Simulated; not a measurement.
# Resistivity of ZrB₂ from phonon scattering

ZrB₂, hexagonal, space group P6/mmm (No. 191), a = 3.172 Å and c = 3.542 Å. Computed with PBE: phonons by linear response on 6 × 6 × 4 wavevectors and couplings interpolated to a 30 × 30 × 20 mesh, at the computed lattice constants.

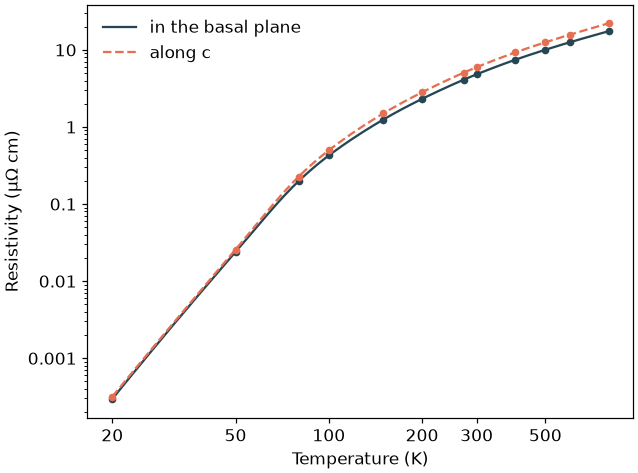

At 300 K scattering by phonons gives 4.82 μΩ cm in the basal plane and 5.96 μΩ cm along c. Impurities, defects and surfaces, which add to the resistivity of a real sample, are left out.

Measured cost: 2.4 min on 1 × NVIDIA GB200 (shared by up to 2 runs) with 16 threads of Arm Neoverse V2, shared host (DFPT phonons and electron-phonon coupling, PBE, ZrB2, 3 atoms, k-mesh 18×18×16, cutoff 420 eV, q-mesh 6×6×4, dense mesh 30×30×20).
